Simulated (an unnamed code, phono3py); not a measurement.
# BaO (Fm-3m): lattice thermal conductivity

Aim: the lattice thermal conductivity of BaO against temperature, and which phonons carry it.

Experimental results on record:
- thermal conductivity 2.3 W/m/K near room temperature (given in “Combining the AFLOW GIBBS and Elastic Libraries to efficiently and robustly screen thermo-mechanical properties of solids”, 2017, arXiv:1611.05714)
- thermal conductivity 2.3 W/m/K near room temperature (given in “Predicting the lattice thermal conductivity of solids by solving the Boltzmann transport equation: AFLOW - AAPL an automated, accurate and efficient framework”, 2017, arXiv:1611.05481)

Program: the unnamed code. Level of theory: DFT LDA, scalar-relativistic, plane waves, PAW; PAW set soft_1. Results are calculated unless marked as measured.

The database entry behind the starting cell differs from later determinations by our own check (about 0.7 % short), so it need not match the best structure at ambient conditions.

## Step 1: Set-up

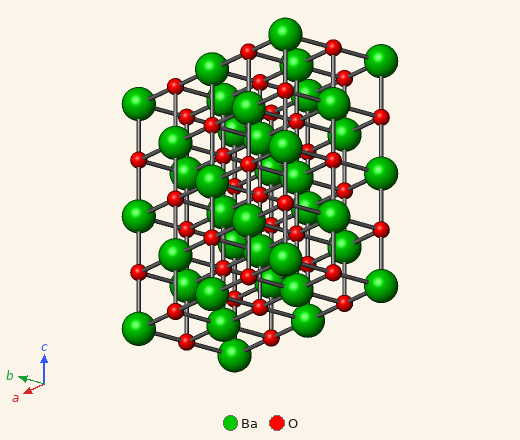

The starting structure, seen from a free direction (barium green, oxygen red). 2×1×2 cells are drawn. This picture shows the conventional cell, with its axes. Some periodic images of atoms are drawn too.

## Step 2: Probe on a coarse mesh

Before spending time, one coarse run tells the gap and the pressure of the starting cell.

Contents of input.yaml:

```yaml
crystal:
  lattice:
    - [0.0, 2.75, 2.75]
    - [2.75, 0.0, 2.75]
    - [2.75, 2.75, 0.0]
  atoms:
    - { symbol: Ba, position: [0.0, 0.0, 0.0] }
    - { symbol: O, position: [0.5, 0.5, 0.5] }
kpoints:
  mp_grid: { grid: [6, 6, 6] }
hamiltonian:
  xc: lda
  pseudopotentials: { kind: paw, paw: { folder: soft_1 }, xc_functional: pbe }
scf:
  occupations: { method: gaussian, width: 0.1 }
  lower_state_search: "off"
output:
  forces: true
  stress: true
  eigenvalues: true
```

On the command line:

```console
$ dft run input.yaml --threads 8 --pin off --max-ram 19456MiB --backend cpu --events-out ev --progress --plain --runs-dir out
```

Numbers of over 12 decimals in the logs are rounded to 6 here.

What it wrote:

```text
Engine: dft, aarch64-unknown-linux-gnu
Pseudopotentials: kind: paw
Pseudopotential: Ba, paw, valence charge 10, recommended cutoff 420 eV (normal), soft_1/Ba.paw
Pseudopotential: O, paw, valence charge 6, recommended cutoff 420 eV (normal), soft_1/O.paw
Functional definition: SPW92
  exchange = slater_x
  correlation = pw_c
Crystal: 2 atoms, lattice volume = 41.594 Å³
Basis set: ecut = 420 eV, 869 PW (Γ)
Bands: 12, of which v1, the nominal top of the filled ones, is band 8 counted from 1 (7 counted from 0)
Symmetry: 48 space group operations
Space group: Fm-3m (ITA 225), of the structure as read, at distance tolerance 3.5e-5 Å
k-points: 16 of 216
Non-local potential: Ba, projectors of the file, l = 0: 3, l = 1: 2, l = 2: 2, l = 3: 2
Non-local potential: O, projectors of the file, l = 0: 2, l = 1: 2, l = 2: 1
PAW form: soft (Blöchl's): semilocal exchange-correlation on the pseudo side does not see the compensation charge
PAW frozen core: Ba, regenerated for the run's functional, and the local potential with it (the file was generated under x = pbe(κ = 0.804, μ = 0.219515), c = pbe(β = 0.066725))
PAW frozen core: O, regenerated for the run's functional, and the local potential with it (the file was generated under x = pbe(κ = 0.804, μ = 0.219515), c = pbe(β = 0.066725))
PAW one-centre angular grid: Ba, 194 points (default); XC on 64 Gauss nodes
PAW one-centre angular grid: O, 110 points (default); XC on 64 Gauss nodes
Initial density: superposition of atomic densities (chi_scale 0.1, normalization cell, long waves kept (reshape's long-wave potential 0.00 eV rms))
Initial wavefunctions: pseudopotential atomic-orbital guess
Functional: x = slater, c = lda
SCF iter   1: F=—  HF=-6338.493335 eV  |F-HF|=—  |Δ(HF+E_count)|=         —  Δρ=1.07e-1  dr2=4.26e0  ethr=3.10e-3  ⟨swp⟩=7.9  Hψ=1491  notcnv=0
preconditioner: auto → none  [insulator: Δε(μ)=0.601 eV  Ē_g=12.789 eV  σ=0.100 eV  W_gap=1.00  n_scr=14 (ndim 8)  ℏωp=21.5 eV  f_vac=0.000  D(μ)=0.00/eV (n_scr^D=0)  ε∞_Penn≈3.8]
SCF iter   2: F=—  HF=-6337.698685 eV  |F-HF|=—  |Δ(HF+E_count)|=   7.95e-1  Δρ=1.48e-2  dr2=7.32e-2  ethr=3.10e-3  ⟨swp⟩=3.0  Hψ=530  notcnv=0
SCF iter   3: F=—  HF=-6337.709341 eV  |F-HF|=—  |Δ(HF+E_count)|=   1.07e-2  Δρ=5.01e-3  dr2=9.48e-3  ethr=4.57e-4  ⟨swp⟩=2.2  Hψ=285  notcnv=0
SCF iter   4: F=—  HF=-6337.713512 eV  |F-HF|=—  |Δ(HF+E_count)|=   4.17e-3  Δρ=5.15e-4  dr2=1.55e-4  ethr=5.93e-5  ⟨swp⟩=1.0  Hψ=192  notcnv=0
SCF iter   5: F=—  HF=-6337.713554 eV  |F-HF|=—  |Δ(HF+E_count)|=   4.18e-5  Δρ=1.04e-4  dr2=3.22e-6  ethr=9.70e-7  ⟨swp⟩=2.2  Hψ=239  notcnv=0
SCF iter   6: F=—  HF=-6337.713554 eV  |F-HF|=—  |Δ(HF+E_count)|=   1.24e-7  Δρ=2.03e-5  dr2=1.01e-7  ethr=6.25e-10  ⟨swp⟩=7.2  Hψ=1138  notcnv=0
SCF iter   7: F=-6337.713554 eV  HF=-6337.713554 eV  |F-HF|=1.32e-9  |Δ(HF+E_count)|=   2.48e-8  Δρ=2.42e-6  dr2=1.69e-9  ethr=6.25e-10  ⟨swp⟩=4.0  Hψ=558  notcnv=0
SCF 1 converged in 7 iterations: F = -6337.713554 eV  dr2 = 1.69e-9
  greatest PAW one-centre occupation: 0.956 electrons in one spin orbital (limit 2), on the Ba atom at site 0 (counted from 0), in its partial waves of l = 0
SCF converged after 7 iterations
Free energy (F): -6337.713554 eV
Harris-Foulkes:  -6337.713554 eV  (|F-HF|=1.32e-9)
Internal energy: -6337.713554 eV  (E = F + TS)
E sigma→0 (E₀):  -6337.713554 eV
Fermi energy:    9.410064 eV
--- Per-component energies (eV) ---
  E_band       = -15.346131
  E_kinetic    = 327.620517
  E_local      = -579.299104  (includes V_loc(G=0)·N_el)
  E_nonlocal   = 150.727653
  E_hartree    = 197.182389
  E_xc         = -268.398303
  E_vxc        = -220.953964  (∫ρ·V_xc dr)
  E_paw        = -5178.491926  (= ΣΔE_a)
  E_vpaw       = -87.807743  (= ΣTr[D̂ρ^β])
  E_aug_tail   = 0.000771  (compensation charges beyond the density's cutoff)
  E_ewald      = -987.434990
  E_core_change = 0.379441  (= ΣΔE_core)
  E_smearing   = -0.000000  (= −TS)
  E_closure    = -0.000000  (closes the sum)
  Σ components = -6337.713554   (vs F -6337.713554, Δ=0.00e0)
--- Forces (eV/Å), atoms counted from 1 ---
  atom   1  Ba     0.00000000     0.00000000    -0.00000000
  atom   2  O      0.00000000    -0.00000000    -0.00000000
  max |Σ_I F_I| component: 3.39e-29 eV/Å
--- Stress (GPa, compression-positive) ---
       -2.849523       0.000000       0.000000
        0.000000      -2.849523       0.000000
        0.000000       0.000000      -2.849523
  P = ⅓ Tr σ = -2.8495 GPa (-28.495 kbar)
--- Band table (eV; the first three rows and the last of 16) ---
  k-point 0: bands = [... 4 lower, -1.6588, 7.9668, 7.9668, 7.9668, 11.9417, 13.1659, 13.1659, 13.1659]
  k-point 1: bands = [... 4 lower, -1.6917, 7.4370, 7.6565, 7.6565, 12.7457, 13.1462, 13.6408, 13.6408]
  k-point 2: bands = [... 4 lower, -1.7553, 6.6675, 7.1256, 7.1256, 12.9597, 14.8412, 14.8412, 15.1598]
  k-point 15: bands = [... 4 lower, -1.8689, 7.3034, 8.1944, 8.3620, 11.5966, 14.4461, 15.3037, 17.7671]
```

Run time: 0.84 s. Hardware: 8 threads of Arm Neoverse V1, shared host; peak memory 0.29 GiB; 1.6 s of CPU time.

In the SCF lines HF is the Harris–Foulkes energy and dr2 the Hartree energy of the density residual, in eV; the loop may stop once dr2 is under the threshold and the program's other checks hold. Hψ counts applications of the Hamiltonian.

This step gave:

```
pressure          : -2.850 GPa
gap on the k-mesh : 1.828 eV
volume per atom   : 20.80 Å³/atom
```

The start is under -2.8 GPa at this level and looks like an insulator or semiconductor on this mesh.

## Step 3: Finding the static equilibrium

Phonons are second derivatives about a minimum, so cell and atoms are relaxed first, inside the symmetry of the start.

input.yaml, the sections that differ from step 2:

```yaml
kpoints:
  mp_grid: { grid: [8, 8, 8] }
scf:
  occupations: { method: gaussian, width: 0.02 }
  lower_state_search: "off"
relax:
  adjacent_minimum: "off"
  f_tol: 0.005
  max_steps: 80
  cell: { stress_tol: 0.05 }
# crystal, hamiltonian, output: as in step 2
```

What it wrote:

```text
[...]
Crystal: 2 atoms, lattice volume = 41.594 Å³
Basis set: ecut = 420 eV, 869 PW (Γ)
Bands: 12, of which v1, the nominal top of the filled ones, is band 8 counted from 1 (7 counted from 0)
Symmetry: 48 space group operations
[...]
k-points: 29 of 512
[...]
SCF iter   1: F=—  HF=-6338.494628 eV  |F-HF|=—  |Δ(HF+E_count)|=         —  Δρ=1.07e-1  dr2=4.27e0  ethr=3.10e-3  ⟨swp⟩=8.6  Hψ=2852  notcnv=0
[...]
SCF iter   7: F=-6337.713768 eV  HF=-6337.713768 eV  |F-HF|=1.12e-9  |Δ(HF+E_count)|=   2.26e-8  Δρ=2.46e-6  dr2=1.49e-9  ethr=6.25e-10  ⟨swp⟩=5.3  Hψ=1671  notcnv=0
SCF 1 converged in 7 iterations: F = -6337.713768 eV  dr2 = 1.49e-9
[...]
relax step   1: F+E_penalty+E_count = -6337.71376770 eV  Δ(F+E_penalty+E_count) = +0.000e0 eV  max|allowed force component| = 1.466e-29 eV/Å  Δτ_max = 0.0000 Å  P = -2.848 GPa  Ω = 41.594 Å³  (7 SCF iters, dr2 threshold 1.00e-7 eV, accepted)
Crystal: 2 atoms, lattice volume = 37.279 Å³
Basis set: ecut = 420 eV, 725 PW (Γ)
[...]
iter 1 solved again at ethr=4.79e-5 eV; its pass at ethr=3.10e-3 eV (dr2=7.66e-3 eV) is discarded
[...]
SCF iter   6: F=-6337.671437 eV  HF=-6337.671437 eV  |F-HF|=5.46e-12  |Δ(HF+E_count)|=  3.18e-11  Δρ=1.71e-7  dr2=4.55e-12  ethr=4.39e-12  ⟨swp⟩=1.1  Hψ=1084  notcnv=0
the search or the solves at the SCF's close seem to have found levels that the self-consistency loop had missed (the run counts 1). By its estimate they hold under 1e-12 electrons; where the run keeps them, the occupations were computed again with them
SCF 2 converged in 6 iterations: F = -6337.671437 eV  dr2 = 4.55e-12
[...]
relax step   2: F+E_penalty+E_count = -6337.67143698 eV  Δ(F+E_penalty+E_count) = +4.233e-2 eV  max|allowed force component| = 1.019e-29 eV/Å  Δτ_max = 0.0000 Å  P = +7.672 GPa  Ω = 37.279 Å³  energy of the carried Pulay correction = +9.057e-3 eV  (6 SCF iters, dr2 threshold 2.00e-7 eV, rejected (line search))
Crystal: 2 atoms, lattice volume = 40.330 Å³
Basis set: ecut = 420 eV, 749 PW (Γ)
[...]
SCF iter   7: F=-6337.729267 eV  HF=-6337.729267 eV  |F-HF|=9.09e-13  |Δ(HF+E_count)|=  9.09e-13  Δρ=3.70e-8  dr2=4.51e-13  ethr=1.00e-12  ⟨swp⟩=5.2  Hψ=1264  notcnv=0
SCF 3 converged in 7 iterations: F = -6337.729267 eV  dr2 = 4.51e-13
relax step   3: F+E_penalty+E_count = -6337.72926691 eV  Δ(F+E_penalty+E_count) = -1.550e-2 eV  max|allowed force component| = 1.275e-29 eV/Å  Δτ_max = 0.0000 Å  P = -0.366 GPa  Ω = 40.330 Å³  energy of the carried Pulay correction = +2.553e-3 eV  (7 SCF iters, accepted)
[...]
relax step   4: F+E_penalty+E_count = -6337.72983136 eV  Δ(F+E_penalty+E_count) = -5.645e-4 eV  max|allowed force component| = 3.550e-29 eV/Å  Δτ_max = 0.0000 Å  P = +0.022 GPa  Ω = 40.150 Å³  energy of the carried Pulay correction = +2.924e-3 eV  (6 SCF iters, dr2 threshold 2.00e-7 eV, accepted)
[...]
relax step   5: F+E_penalty+E_count = -6337.72724769 eV  Δ(F+E_penalty+E_count) = +2.584e-3 eV  max|allowed force component| = 2.866e-29 eV/Å  Δτ_max = 0.0000 Å  P = -0.072 GPa  Ω = 40.150 Å³  stress off target by 7.17e-2 GPa  SCF on the basis re-selected at this cell (its energy is not comparable with the rows above)  (6 SCF iters)
[...]
relax step   6: F+E_penalty+E_count = -6337.72732051 eV  Δ(F+E_penalty+E_count) = -7.282e-5 eV  max|allowed force component| = 4.266e-29 eV/Å  Δτ_max = 0.0000 Å  P = -0.002 GPa  Ω = 40.118 Å³  energy of the carried Pulay correction = +6.543e-5 eV  (7 SCF iters, dr2 threshold 1.29e-8 eV, accepted)
[...]
SCF iter   6: F=-6337.727307 eV  HF=-6337.727307 eV  |F-HF|=7.28e-12  |Δ(HF+E_count)|=  9.09e-13  Δρ=7.40e-8  dr2=1.79e-12  ethr=1.00e-12  ⟨swp⟩=3.8  Hψ=1361  notcnv=0
SCF 7 converged in 6 iterations: F = -6337.727307 eV  dr2 = 1.79e-12
relax step   7: F+E_penalty+E_count = -6337.72730747 eV  Δ(F+E_penalty+E_count) = +1.304e-5 eV  max|allowed force component| = 4.339e-29 eV/Å  Δτ_max = 0.0000 Å  P = -0.004 GPa  Ω = 40.118 Å³  stress off target by 3.53e-3 GPa  SCF on the basis re-selected at this cell (its energy is not comparable with the rows above)  (6 SCF iters)
[...]
SCF converged after 6 iterations
Free energy (F): -6337.727307 eV
[...]
Internal energy: -6337.727307 eV  (E = F + TS)
E sigma→0 (E₀):  -6337.727307 eV
Fermi energy:    9.865851 eV
[...]
--- Stress (GPa, compression-positive) ---
       -0.003534      -0.000000      -0.000000
       -0.000000      -0.003534      -0.000000
       -0.000000       0.000000      -0.003534
  P = ⅓ Tr σ = -0.0035 GPa (-0.035 kbar)
--- Band table (eV; the first three rows and the last of 29) ---
  k-point 0: bands = [... 4 lower, -1.0786, 8.3796, 8.3796, 8.3796, 12.6194, 13.6561, 13.6561, 13.6561]
  k-point 1: bands = [... 4 lower, -1.0991, 8.0422, 8.1788, 8.1788, 13.2369, 13.4538, 13.9373, 13.9373]
  k-point 2: bands = [... 4 lower, -1.1475, 7.4129, 7.7509, 7.7509, 13.2472, 14.7134, 14.7134, 14.8994]
  k-point 28: bands = [... 4 lower, -1.1359, 7.3860, 8.7523, 8.7523, 13.4028, 13.4028, 16.1711, 18.4421]
--- Relaxed structure (5 steps of the walk, 4 accepted, 2 SCFs on fresh bases) ---
  F+E_penalty+E_count = -6337.72730747 eV   max|allowed force component| = 4.339e-29 eV/Å   (the final SCF, on the basis selected at the relaxed cell)
  cell:  # Å, volume = 40.1183 Å³
    - [0, 2.717091, 2.717091]
    - [2.717091, 0, 2.717091]
    - [2.717091, 2.717091, 0]
  atoms:
    - { symbol: Ba, position: [0, 0, 0] }
    - { symbol: O, position: [0.500000, 0.500000, 0.500000] }
```

Elapsed: 1.8 s, on 8 threads; peak memory 0.33 GiB.

Relaxation path:

```
step  energy less that of the first step (eV)  largest force component (eV/Å)  pressure (GPa)  volume (Å³)
   1                                   0.0000                          0.0000           -2.85        41.59
   2                                   0.0423                          0.0000            7.67        37.28
   3                                  -0.0155                          0.0000           -0.37        40.33
   4                                  -0.0161                          0.0000            0.02        40.15
  5*                                  -0.0135                          0.0000           -0.07        40.15
   6                                  -0.0136                          0.0000            0.00        40.12
  7*                                  -0.0135                          0.0000            0.00        40.12
```

Relaxation steps marked * repeat the geometry before them on a plane-wave basis chosen anew for their cell, so energy and pressure can jump there. Relaxation step 2 was tried and not accepted.

The run keeps the 48 symmetry operations that it works with, so distortions that break them were not tested.

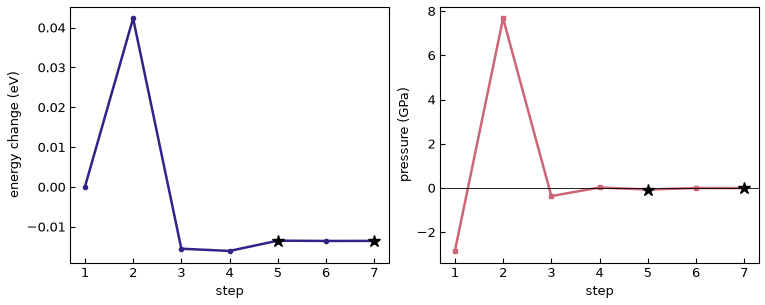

Energy and pressure along the relaxation. Stars mark steps on a basis chosen anew.

```csv
"conventional cell, symmetrised",before,after,change
a (Å),5.500,5.434,-1.2 %
b (Å),5.500,5.434,-1.2 %
c (Å),5.500,5.434,-1.2 %
volume (Å³/atom),20.80,20.06,-3.5 %
```

Final coordinates:

```xyz
2
Lattice="0.0000 2.7171 2.7171 2.7171 0.0000 2.7171 2.7171 2.7171 0.0000" Properties=species:S:1:pos:R:3 pbc="T T T"
Ba    0.0000    0.0000    0.0000
O     2.7171    2.7171    2.7171
```

This step gave:

| Quantity | Value |
| --- | --- |
| pressure | -0.003534 GPa |
| gap on the k-mesh | 1.687 eV |
| volume per atom | 20.06 Å³/atom |

The relaxation ends with a pressure of 0.00 GPa.

## Step 4: Relaxing to small residual forces and stress

The thresholds are tightened for a last relaxation ahead of the phonons, and where mesh or smearing change with them the cell follows.

input.yaml, the sections that differ from step 3:

```yaml
crystal:
  lattice:
    - [0.0, 2.7170914796, 2.7170914796]
    - [2.7170914796, 0.0, 2.7170914796]
    - [2.7170914796, 2.7170914796, 0.0]
  atoms:
    - { symbol: Ba, position: [0.0, 0.0, 0.0] }
    - { symbol: O, position: [0.5, 0.5, 0.5] }
kpoints:
  mp_grid: { grid: [9, 9, 9] }
scf:
  occupations: { method: fixed }
  lower_state_search: "off"
relax:
  adjacent_minimum: "off"
  f_tol: 0.001
  max_steps: 60
  cell: { stress_tol: 0.01 }
# hamiltonian, output: as in step 3
```

What it wrote:

```text
[...]
Crystal: 2 atoms, lattice volume = 40.118 Å³
Basis set: ecut = 420 eV, 749 PW (Γ)
Bands: 12, of which v1, the nominal top of the filled ones, is band 8 counted from 1 (7 counted from 0)
Symmetry: 48 space group operations
[...]
k-points: 35 of 729
[...]
k-point 34: bands = [... 4 lower, -1.1576, 7.3994, 8.6238, 8.7001, 12.9473, 14.0054, 16.2554, 18.2186]
--- Relaxed structure (1 steps of the walk, 1 accepted, 1 SCFs on fresh bases) ---
[...]
cell:  # Å, volume = 40.1183 Å³
    - [0.0, 2.7170914796, 2.7170914796]
    - [2.7170914796, 0.0, 2.7170914796]
    - [2.7170914796, 2.7170914796, 0.0]
  atoms:
    - { symbol: Ba, position: [0.0, 0.0, 0.0] }
    - { symbol: O, position: [0.5, 0.5, 0.5] }
[key lines of the parts left out:]
SCF converged after 7 iterations
Free energy (F): -6337.727324 eV
Fermi energy:    8.984610 eV
P = ⅓ Tr σ = -0.0040 GPa (-0.040 kbar)
```

Elapsed: 0.69 s, on 8 threads; peak memory 0.32 GiB.

Little changed from the start: no atom moved by 0.005 Å and no cell edge by 0.1 %.

Numbers from this step:

```
pressure          : -0.004025 GPa
gap on the k-mesh : 1.776 eV
```

The residual pressure is -0.0040 GPa, small enough for phonons.

## Step 5: A faulty attempt

This input was changed on purpose, to see how the program answers.

input.yaml, the sections that differ from step 4:

```yaml
kpoints:
  mp_grid: { grid: [6, 6, 6] }
scf:
  occupations: { method: fixed }
  lower_state_search: "off"
  max_iter: 50
output:
  eigenvalues: true
phonons:
  supercell: [2, 2, 2]
  dielectric: false
  third_order: { supercell: [2, 2, 2], pair_cutoff: 2.867 }
  lattice_thermal_conductivity:
    qmesh: [11, 12, 13]
    temperatures: [300]
    isotope_mass_variance:
      - { species: Ba, variance: 6.237e-05 }
      - { species: O, variance: 3.359e-05 }
# crystal, hamiltonian: as in step 4
# relax: removed
```

What it wrote:

```text
Error: invalid value for `phonons.lattice_thermal_conductivity.qmesh`: [11, 12, 13] is not mapped onto itself by every operation of the crystal's point group, which phonons.lattice_thermal_conductivity requires of this mesh (its Boltzmann solve uses the whole point group); the smallest at or above it that is: [13, 13, 13]
```

Wall time 0.12 s (8 threads); peak memory 0.095 GiB.

The program refused the input before any cycle.

The program's message: “Error: invalid value for `phonons.lattice_thermal_conductivity.qmesh`: [11, 12, 13] is not mapped onto itself by every operation of the crystal's point group, which phonons.lattice_thermal_conductivit …”

The fault put into the input: a q mesh that breaks the point group.

(Part 1 of 4 ends here.)

[Logs are printed without paths, hosts, clocks, repeated set-up lines and the standing remarks that a program may print on its own settings, such as how far it seeks lower states.]

[Hosts, paths, dates, database ids (printed as entryN), source tags and the programs' standing remarks are cut or masked in the printed files.]

[A step with changed settings may run another functional than the one named; its input shows which.]
